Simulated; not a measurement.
**C₈H₁₈MoO₃: single-point calculation**

The run: single-point calculation of C₈H₁₈MoO₃ (Mo(CtBu)(OMe)3), multiplicity 3. Method and program: UKS r2SCAN-D4/def2-SVP.

The geometry comes from this level: PBE-D4/def2-SVP.

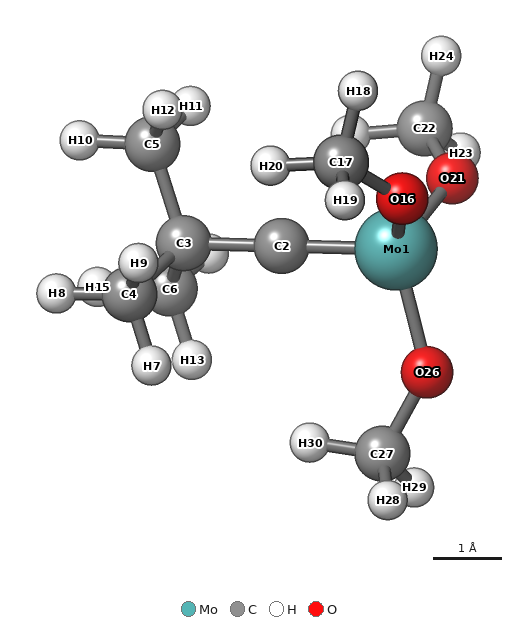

Figure 1. The structure (ball-and-stick view, seen at a tilt; atoms are numbered from 1 in the order of the input). Sticks mark near contacts. Bond lengths as drawn: C–C 1.50 to 1.55 Å, C–H 1.11 Å, C–Mo 1.75 Å, C–O 1.40 Å and Mo–O 1.89 Å.

### Summary

```tsv
quantity	value
outcome	converged
total energy	−16567.0662 eV
mean-field energy	−16566.8068 eV
dispersion energy	−0.2594 eV
⟨S²⟩	2.009
SCF solution under orbital rotations	stable
HOMO (either spin)	−1.97 eV
LUMO (either spin)	−4.50 eV
hardware	4 threads of Arm Neoverse V2, 23 GiB of memory available, shared host
wall time	2.8 min (CPU time 11 min)
peak memory	1.7 GiB
```

### Input
```yaml
crystal:
  periodic: [false, false, false]
  atoms:
    - {symbol: Mo, position_ang: [0.039033, 0.024303, -1.793256]}
    - {symbol: C, position_ang: [0.003044, -0.003879, -0.047124]}
    - {symbol: C, position_ang: [-0.031086, -0.025238, 1.447520]}
    - {symbol: C, position_ang: [1.257215, -0.696957, 1.976402]}
    - {symbol: C, position_ang: [-0.118082, 1.425974, 1.974063]}
    - {symbol: C, position_ang: [-1.267622, -0.826424, 1.916583]}
    - {symbol: H, position_ang: [1.347587, -1.735673, 1.600098]}
    - {symbol: H, position_ang: [1.249565, -0.728927, 3.086513]}
    - {symbol: H, position_ang: [2.158669, -0.139029, 1.652660]}
    - {symbol: H, position_ang: [-0.139889, 1.434245, 3.084399]}
    - {symbol: H, position_ang: [-1.035031, 1.928456, 1.606120]}
    - {symbol: H, position_ang: [0.753717, 2.023442, 1.639946]}
    - {symbol: H, position_ang: [-1.227452, -1.871717, 1.549875]}
    - {symbol: H, position_ang: [-2.204319, -0.369993, 1.538582]}
    - {symbol: H, position_ang: [-1.315848, -0.849838, 3.025889]}
    - {symbol: O, position_ang: [1.642008, 0.929478, -2.222784]}
    - {symbol: C, position_ang: [2.693006, 1.531491, -1.510950]}
    - {symbol: H, position_ang: [2.753092, 2.615215, -1.758846]}
    - {symbol: H, position_ang: [3.663226, 1.063519, -1.792471]}
    - {symbol: H, position_ang: [2.557006, 1.428415, -0.410425]}
    - {symbol: O, position_ang: [-1.525301, 0.964056, -2.286486]}
    - {symbol: C, position_ang: [-2.591968, 1.586903, -1.617154]}
    - {symbol: H, position_ang: [-3.560518, 1.157427, -1.959008]}
    - {symbol: H, position_ang: [-2.603936, 2.676887, -1.843801]}
    - {symbol: H, position_ang: [-2.517827, 1.456984, -0.513585]}
    - {symbol: O, position_ang: [0.029534, -1.796567, -2.300971]}
    - {symbol: C, position_ang: [0.003415, -3.037044, -1.642000]}
    - {symbol: H, position_ang: [0.892795, -3.641936, -1.929304]}
    - {symbol: H, position_ang: [-0.906036, -3.608292, -1.935452]}
    - {symbol: H, position_ang: [0.001982, -2.915281, -0.535012]}
basis:
  gaussian: {orbitals: def2-SVP, initial_orbitals: start.molden}
magnetization: {spin_polarized: true, initial_magnetization: 2}
hamiltonian: {xc: r2scan, dispersion: d4}
scf: {omitted_lower_state_checks: [starts]}
output: {orbitals: {seedname: orbitals}}
```

Launch command:
```bash
dft run in.yaml --threads 4 --pin off --events-out ev --progress --plain --max-ram 6963MiB
```

### Log
```
Functional definition: r2SCAN
  name "r2SCAN"
  cite "Furness, Kaplan, Ning, Perdew & Sun, J. Phys. Chem. Lett. 11, 8208 (2020) doi:10.1021/acs.jpclett.0c02405"
  cite "Furness, Kaplan, Ning, Perdew & Sun, J. Phys. Chem. Lett. 11, 9248 (2020) doi:10.1021/acs.jpclett.0c03077"
  parent r2scan
  parameter k0 = 0.174
  parameter k1 = 0.065
  parameter a1 = 4.9479
  exchange = r2scan_x(k0 = k0, k1 = k1, a1 = a1)
  correlation = r2scan_c
these checks for a lower state are left out or cut short: starts
3040 factors; their error is unknown
mean field evaluation 1: about -16566.8054 eV, gradient 4.2e0 eV
mean field evaluation 2: about -16566.9091 eV, gradient 9.4e-2 eV
mean field evaluation 4: about -16566.8049 eV, gradient 9.1e-3 eV
mean field evaluation 8: about -16566.8063 eV, gradient 6.3e-2 eV
mean field evaluation 16: about -16566.8067 eV, gradient 1.5e-2 eV
mean field -16566.80675028 eV, -608.8189186879 hartree, gradient 4.8e-6 eV, S^2 2.009111; 0 other end points of the search recorded, 0 dependent functions left out
reference -16566.80677887 eV, -608.8189197384 hartree; 53, 51 occupied and 222, 224 virtual orbitals, 3040 factors
Total energy: -16567.06622839 eV, -608.8284543325 hartree
Checks for a lower state left out: starts
```

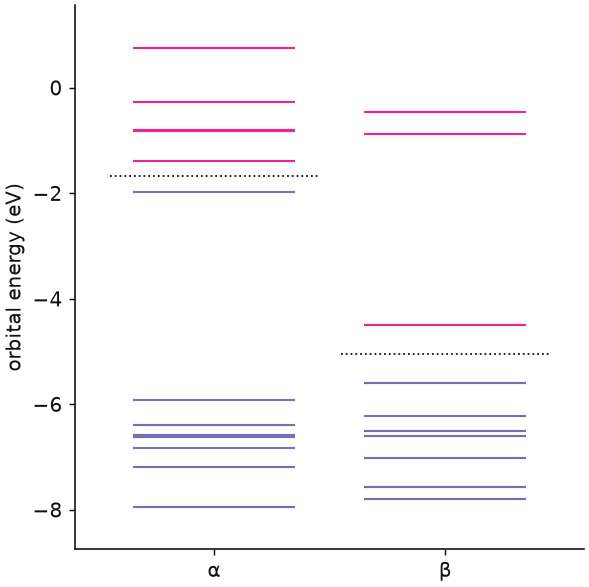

Figure 2. Orbital energies near the frontier for α and β spins; the dotted line parts filled from empty levels, and levels within 0.02 eV of each other stand side by side. α: highest filled −1.97 eV, lowest empty −1.38 eV, 0.59 eV apart; β: highest filled −5.59 eV, lowest empty −4.50 eV, 1.09 eV apart.
